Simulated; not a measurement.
# A convergence test on GeS (Pnma): k mesh of the density

Wanted: the cheapest k mesh of the density that holds the PBE gap of GeS (Pnma).

Method: DFT, PBE, plane waves, PAW.

## 1. The structure

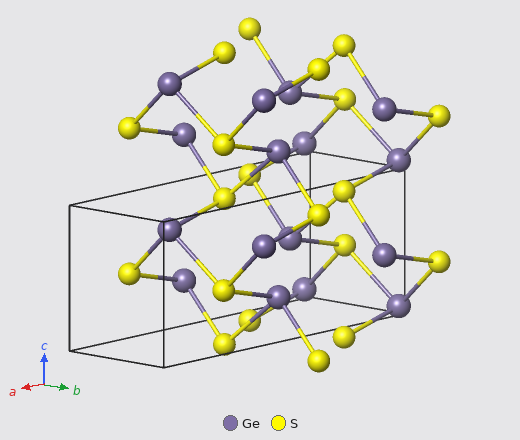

Start, viewed from a free direction; germanium purple, sulfur yellow. 1×2×2 cells are drawn. Some periodic images of atoms are drawn too.

The cell and positions come from the Crystallography Open Database and are kept as given unless a step says otherwise. The default PAW set here is soft_2. Its files were made with PBE.

## 2. k mesh of the density: 1×2×2

input.yaml

```yaml
crystal:
  lattice:
    - [10.481, 0.0, 0.0]
    - [0.0, 3.646, 0.0]
    - [0.0, 0.0, 4.299]
  atoms:
    - { symbol: Ge, position: [0.1221, 0.25, 0.1277] }
    - { symbol: Ge, position: [0.3779, 0.75, 0.6277] }
    - { symbol: Ge, position: [0.6221, 0.25, 0.3723] }
    - { symbol: Ge, position: [0.8779, 0.75, 0.8723] }
    - { symbol: S, position: [0.8495, 0.25, 0.5023] }
    - { symbol: S, position: [0.6505, 0.75, 0.0023] }
    - { symbol: S, position: [0.3495, 0.25, 0.9977] }
    - { symbol: S, position: [0.1505, 0.75, 0.4977] }
kpoints:
  mp_grid: { grid: [1, 2, 2] }
  band_path:
    path:
      - [0.0, 0.0, 0.0]
      - [0.5, 0.0, 0.0]
      - [0.5, 0.5, 0.0]
      - [0.0, 0.5, 0.0]
      - [0.0, 0.0, 0.5]
      - [0.5, 0.0, 0.5]
      - [0.5, 0.5, 0.5]
      - [0.0, 0.5, 0.5]
      - [0.0, 0.0, 0.3]
    npoints: 1
hamiltonian:
  xc: pbe
scf:
  occupations: { method: fixed }
  n_extra_bands: 6
output:
  eigenvalues: true
```

Run with:

```
$ dft run input.yaml --threads 3 --pin off --max-ram 92160MiB --backend cuda --events-out ev --progress --plain --runs-dir out --devices 1 --max-vram 13GiB
```

Numbers of over 12 decimals in the logs are rounded to 6 here.

The program printed:

```text
scf.n_extra_bands = 6 over 40 filled bands (N_el = 80.0): the run solves 46 bands
GPUs: using 1 of 1 available (devices: 1).
Engine: dft, x86_64-unknown-linux-gnu
Pseudopotentials: kind: paw
Pseudopotential: Ge, paw, valence charge 14, recommended cutoff 420 eV (normal), Ge.paw
Pseudopotential: S, paw, valence charge 6, recommended cutoff 420 eV (normal), S.paw
Functional definition: PBE
  parameter kappa = 0.804
  parameter beta = 0.066725
  exchange = pbe_x(kappa = kappa, mu = beta*pi^2/3)
  correlation = pbe_c(beta = beta)
concurrent solve slots: 2 of 3 are kept, ahead of what memory takes: no pass of the eigensolver takes more rounds on 2
device memory: the entry about to start is reckoned to put 2.1 GiB on a device that reports 58.6 GiB free (of which the cap on the GPU budget leaves the run 13.0 GiB)
GPU FFT provider: cuFFT
GPU libraries: cuBLAS 13.8.2, cuFFT 12.4.0, cuSOLVER 12.3.4
Crystal: 8 atoms, lattice volume = 164.281 Å³
Basis set: ecut = 420 eV, 3225 PW (Γ)
Bands: 46, of which v1, the nominal top of the filled ones, is band 40 counted from 1 (39 counted from 0)
Symmetry: 8 space group operations
Space group: Pnma (ITA 62), of the structure as read, at distance tolerance 5.5e-5 Å
k-points: 4
Non-local potential: Ge, projectors of the file, l = 0: 2, l = 1: 2, l = 2: 3, l = 3: 1
Non-local potential: S, projectors of the file, l = 0: 2, l = 1: 2, l = 2: 2
PAW form: soft (Blöchl's): semilocal exchange-correlation on the pseudo side does not see the compensation charge
PAW one-centre angular grid: Ge, 590 points (default); XC on 64 Gauss nodes
PAW one-centre angular grid: S, 110 points (default); XC on 64 Gauss nodes
Initial density: superposition of atomic densities (neutral atoms: chi_scale 0, normalization atom), corrected by the library's trained network
Initial wavefunctions: pseudopotential atomic-orbital guess
GPU buffer pool allocated for 54000 grid points (all kernels)
GPU transforms: local potential and band sums: pruned to the plane-wave sphere, on 72×25×30
Functional: x = pbe(κ = 0.804, μ = 0.219515), c = pbe(β = 0.066725)
SCF iter   1: F=—  HF=-20789.058238 eV  |F-HF|=—  |Δ(HF+E_count)|=         —  Δρ=4.96e-3  dr2=6.14e-2  ethr=1.77e-3  ⟨swp⟩=5.0  Hψ=605  notcnv=0  defer=11
preconditioner: auto → Resta (q_TF=auto, 2.420 Å⁻¹)  ε∞=3.1  [insulator: Δε(μ)=1.106 eV  Ē_g=17.730 eV  n_scr=44 (ndim 8)  ℏωp=25.9 eV  f_vac=0.000  ε∞_Penn≈3.1]
SCF iter   2: F=—  HF=-20789.042076 eV  |F-HF|=—  |Δ(HF+E_count)|=   1.62e-2  Δρ=2.17e-3  dr2=8.81e-3  ethr=7.68e-5  ⟨swp⟩=2.0  Hψ=263  notcnv=0  defer=16
SCF iter   3: F=—  HF=-20789.040837 eV  |F-HF|=—  |Δ(HF+E_count)|=   1.24e-3  Δρ=6.63e-4  dr2=7.89e-4  ethr=1.10e-5  ⟨swp⟩=2.0  Hψ=238  notcnv=0  defer=16
SCF iter   4: F=—  HF=-20789.040955 eV  |F-HF|=—  |Δ(HF+E_count)|=   1.18e-4  Δρ=1.78e-4  dr2=5.87e-5  ethr=9.87e-7  ⟨swp⟩=3.0  Hψ=341  notcnv=0  defer=16
SCF iter   5: F=—  HF=-20789.041052 eV  |F-HF|=—  |Δ(HF+E_count)|=   9.62e-5  Δρ=6.52e-5  dr2=5.20e-6  ethr=7.33e-8  ⟨swp⟩=2.0  Hψ=337  notcnv=0  defer=7
SCF iter   6: F=—  HF=-20789.041053 eV  |F-HF|=—  |Δ(HF+E_count)|=   1.91e-6  Δρ=2.19e-5  dr2=6.11e-7  ethr=6.50e-9  ⟨swp⟩=2.0  Hψ=337  notcnv=0  defer=7
SCF iter   7: F=-20789.041054 eV  HF=-20789.041054 eV  |F-HF|=3.61e-8  |Δ(HF+E_count)|=   8.32e-7  Δρ=4.20e-6  dr2=2.95e-8  ethr=1.25e-10  ⟨swp⟩=9.0  Hψ=592  notcnv=0
SCF 1 converged in 7 iterations: F = -20789.041054 eV  dr2 = 2.95e-8
[...]
device memory: the entry about to start is reckoned to put 2.2 GiB on a device that reports 62.8 GiB free (of which the cap on the GPU budget leaves the run 13.0 GiB)
NSCF: frozen V_eff on 9 k-points
SCF converged after 7 iterations
Free energy (F): -20789.041054 eV
Harris-Foulkes:  -20789.041054 eV  (|F-HF|=3.61e-8)
Internal energy: -20789.041054 eV  (E = F + TS)
E sigma→0 (E₀):  -20789.041054 eV
Fermi energy:    7.617678 eV
--- Per-component energies (eV) ---
  E_band       = -598.008468
  E_kinetic    = 868.053080
  E_local      = -10259.539887  (includes V_loc(G=0)·N_el)
  E_nonlocal   = 1772.810505
  E_hartree    = 4432.361254
  E_xc         = -690.343164
  E_vxc        = -606.773807  (∫ρ·V_xc dr)
  E_paw        = -10462.307649  (= ΣΔE_a)
  E_vpaw       = -1237.280605  (= ΣTr[D̂ρ^β])
  E_aug_tail   = 0.001344  (compensation charges beyond the density's cutoff)
  E_ewald      = -6450.076537
  E_smearing   = -0.000000  (= −TS)
  E_closure    = 0.000000  (closes the sum)
  Σ components = -20789.041054   (vs F -20789.041054, Δ=0.00e0)
--- Band table (eV) ---
  k-point 0: bands = [... 36 lower, 5.9908, 6.7365, 6.7741, 7.6177, 8.6875, 10.1863, 10.4104, 10.6705, ... 2 higher]
  k-point 1: bands = [... 36 lower, 6.6538, 6.6538, 7.4184, 7.4184, 9.3296, 9.3296, 10.1715, 10.1715, ... 2 higher]
  k-point 2: bands = [... 36 lower, 6.1295, 6.1295, 6.4883, 6.4883, 9.1268, 9.1268, 9.1803, 9.1803, ... 2 higher]
  k-point 3: bands = [... 36 lower, 5.4101, 5.4101, 6.2271, 6.2271, 10.7350, 10.7350, 10.9394, 10.9394, ... 2 higher]
```

Run time: 4.6 s. Hardware: 1 × NVIDIA H100 80GB HBM3 (shared by 6 runs) with 3 threads of AMD EPYC 7R13 (Zen 3), shared host; peak memory 0.92 GiB.

Numbers from this step:

```yaml
gap: 1.070 eV
valence_top_at: Γ
conduction_bottom_at: Γ
least_direct_gap: 1.070 eV
```

The gap is direct, at Γ.

## 3. k mesh of the density: 2×4×4

Changes to input.yaml since step 2:

```diff
@@ -15,3 +15,3 @@
 kpoints:
-  mp_grid: { grid: [1, 2, 2] }
+  mp_grid: { grid: [2, 4, 4] }
   band_path:
```

The program printed:

```text
[...]
GPUs: using 1 of 1 available (devices: 1).
[...]
GPU FFT provider: cuFFT
GPU libraries: cuBLAS 13.8.2, cuFFT 12.4.0, cuSOLVER 12.3.4
Crystal: 8 atoms, lattice volume = 164.281 Å³
Basis set: ecut = 420 eV, 3225 PW (Γ)
Bands: 46, of which v1, the nominal top of the filled ones, is band 40 counted from 1 (39 counted from 0)
Symmetry: 8 space group operations
[...]
k-points: 18 of 32
[...]
--- Band table (eV; the first three rows and the last of 18) ---
  k-point 0: bands = [... 36 lower, 5.9035, 6.7165, 6.7253, 7.5660, 8.6927, 10.1448, 10.3521, 10.6213, ... 2 higher]
  k-point 1: bands = [... 36 lower, 5.9501, 6.5244, 7.3105, 7.4823, 9.0925, 9.4677, 10.0258, 10.3660, ... 2 higher]
  k-point 2: bands = [... 36 lower, 6.6146, 6.6146, 7.3829, 7.3829, 9.3024, 9.3024, 10.1717, 10.1717, ... 2 higher]
  k-point 17: bands = [... 36 lower, 6.1299, 6.1299, 6.1299, 6.1299, 10.4090, 10.4090, 10.4090, 10.4090, ... 2 higher]
[key lines of the parts left out:]
SCF converged after 6 iterations
Free energy (F): -20790.260888 eV
Fermi energy:    7.566037 eV
```

Run time: 3.9 s. Hardware: 1 × NVIDIA H100 80GB HBM3 (shared by 6 runs) with 3 threads; peak memory 0.91 GiB; 4.4 s of CPU time.

This step gave:

- gap: 1.123 eV
- valence top at: k = (0.000, 0.000, 0.300)
- conduction bottom at: Γ
- least direct gap: 1.127 eV

The gap is 1.123 eV, +0.053 eV from the run before at this level.

## 4. k mesh of the density: 2×6×6 (the default)

input.yaml, the sections that differ from step 3:

```yaml
kpoints:
  mp_grid: { grid: [2, 6, 6] }
  band_path:
    path:
      - [[0.0, 0.0, 0.0], [0.5, 0.0, 0.0], [0.5, 0.5, 0.0], [0.0, 0.5, 0.0], [0.0, 0.0, 0.0], [0.0, 0.0, 0.5], [0.5, 0.0, 0.5], [0.5, 0.5, 0.5], [0.0, 0.5, 0.5], [0.0, 0.0, 0.5]]
      - [[0.5, 0.0, 0.0], [0.5, 0.0, 0.5]]
      - [[0.0, 0.5, 0.0], [0.0, 0.5, 0.5]]
      - [[0.5, 0.5, 0.0], [0.5, 0.5, 0.5]]
    npoints: 10
scf:
  occupations: { method: fermi_dirac, width: 0.02 }
  n_extra_bands: 6
output:
  eigenvalues: true
  write_density: true
  write_potential: true
  elf: true
  volumetric_format: npy
# crystal, hamiltonian: as in step 3
```

The program printed:

```text
[...]
GPUs: using 1 of 1 available (devices: 1).
[...]
GPU FFT provider: cuFFT
GPU libraries: cuBLAS 13.8.2, cuFFT 12.4.0, cuSOLVER 12.3.4
Crystal: 8 atoms, lattice volume = 164.281 Å³
Basis set: ecut = 420 eV, 3225 PW (Γ)
Bands: 46, of which v1, the nominal top of the filled ones, is band 40 counted from 1 (39 counted from 0)
Symmetry: 8 space group operations
[...]
k-points: 32 of 72
[...]
--- Band table (eV; the first three rows and the last of 32) ---
  k-point 0: bands = [... 36 lower, 5.9018, 6.7191, 6.7272, 7.5678, 8.6943, 10.1432, 10.3491, 10.6185, ... 2 higher]
  k-point 1: bands = [... 36 lower, 5.9876, 6.2600, 7.1549, 7.4597, 8.8337, 9.9540, 10.3707, 10.4353, ... 2 higher]
  k-point 2: bands = [... 36 lower, 5.9744, 7.1021, 7.1693, 7.5414, 9.1554, 9.4744, 9.6899, 10.1499, ... 2 higher]
  k-point 31: bands = [... 36 lower, 6.1320, 6.1320, 6.1320, 6.1320, 10.4098, 10.4098, 10.4098, 10.4098, ... 2 higher]
[key lines of the parts left out:]
SCF converged after 6 iterations
Free energy (F): -20790.243896 eV
Fermi energy:    8.135246 eV
```

Elapsed: 11 s, on 1 × NVIDIA H100 80GB HBM3 (shared by 6 runs) with 3 threads; peak memory 1 GiB; 5.8 s of CPU time.

Numbers from this step:

| Item | Value |
| --- | --- |
| gap | 1.123 eV |
| valence top at | k = (0.000, 0.000, 0.300) |
| conduction bottom at | Γ |
| least direct gap | 1.126 eV |

The gap is 1.123 eV, as in the run before at this level.

## 5. k mesh of the density: 4×10×8

input.yaml, the sections that differ from step 4:

```yaml
kpoints:
  mp_grid: { grid: [4, 10, 8] }
  band_path:
    path:
      - [0.0, 0.0, 0.0]
      - [0.5, 0.0, 0.0]
      - [0.5, 0.5, 0.0]
      - [0.0, 0.5, 0.0]
      - [0.0, 0.0, 0.5]
      - [0.5, 0.0, 0.5]
      - [0.5, 0.5, 0.5]
      - [0.0, 0.5, 0.5]
      - [0.0, 0.0, 0.3]
    npoints: 1
scf:
  occupations: { method: fixed }
  n_extra_bands: 6
output:
  eigenvalues: true
# crystal, hamiltonian: as in step 4
```

The program printed:

```text
[...]
GPUs: using 1 of 1 available (devices: 1).
[...]
GPU FFT provider: cuFFT
GPU libraries: cuBLAS 13.8.2, cuFFT 12.4.0, cuSOLVER 12.3.4
Crystal: 8 atoms, lattice volume = 164.281 Å³
Basis set: ecut = 420 eV, 3225 PW (Γ)
Bands: 46, of which v1, the nominal top of the filled ones, is band 40 counted from 1 (39 counted from 0)
Symmetry: 8 space group operations
[...]
k-points: 90 of 320
[...]
--- Band table (eV; the first three rows and the last of 90) ---
  k-point 0: bands = [... 36 lower, 5.8987, 6.7178, 6.7249, 7.5655, 8.6942, 10.1415, 10.3469, 10.6163, ... 2 higher]
  k-point 1: bands = [... 36 lower, 5.8827, 6.4365, 6.9822, 7.5105, 8.7568, 10.1938, 10.3153, 10.4399, ... 2 higher]
  k-point 2: bands = [... 36 lower, 5.9503, 6.5249, 7.3099, 7.4826, 9.0929, 9.4650, 10.0246, 10.3615, ... 2 higher]
  k-point 89: bands = [... 36 lower, 6.1303, 6.1303, 6.1303, 6.1303, 10.4086, 10.4086, 10.4086, 10.4086, ... 2 higher]
[key lines of the parts left out:]
SCF converged after 6 iterations
Free energy (F): -20790.264419 eV
Fermi energy:    7.565518 eV
```

The job ended after 9.3 s (1 × NVIDIA H100 80GB HBM3 (shared by 6 runs) with 3 threads; peak memory 0.93 GiB).

Numbers from this step:

```yaml
gap: 1.125 eV
valence_top_at: k = (0.000, 0.000, 0.300)
conduction_bottom_at: Γ
least_direct_gap: 1.129 eV
```

The gap is 1.125 eV, +0.002 eV from the run before at this level.

## 6. The series

Differences are against the last row; a negative gap means that bands overlap, and a run with a band path holds that path's time. Times are wall times on 1 × NVIDIA H100 80GB HBM3 (shared by 6 runs) with 3 threads of AMD EPYC 7R13 (Zen 3), shared host, good to a factor of about two.

```csv
k mesh of the density,gap (eV),direct gap (eV),gap error (eV),energy error (meV/atom),irreducible k,time
1×2×2,1.070,1.070,−0.055,+152.9,4,4.6 s
2×4×4,1.123,1.127,−0.002,+0.4,18,3.9 s
2×6×6,1.123,1.126,−0.002,+2.6,32,11 s
4×10×8,1.125,1.129,+0.000,+0.0,90,9.3 s
```

## 7. What came out

```
1×2×2  : 1.070 eV
2×4×4  : 1.123 eV
2×6×6  : 1.123 eV
4×10×8 : 1.125 eV
```

The gap holds to 0.02 eV from 2×4×4 on. At 1×2×2 the gap is off by −0.055 eV and the energy by +153 meV/atom. The gap is read over the mesh and added points near the edges, so meshes differ mainly through the density and, for a hybrid, the exchange operator.

[Paths, hosts, dates, memory and timing lines, banners, echoed tables and standing remarks are left out of the program output.]

[Logs are printed without paths, hosts, clocks, repeated set-up lines and the standing remarks that a program may print on its own settings, such as how far it seeks lower states.]

[Runs of the session that timed out or met a known fault of the program may be left out.]

[Cells called generated may have been cut or substituted from an entry of the Crystallography Open Database or the Materials Project.]

[Hosts, paths, dates, database ids (printed as entryN), source tags and the programs' standing remarks are cut or masked in the printed files.]
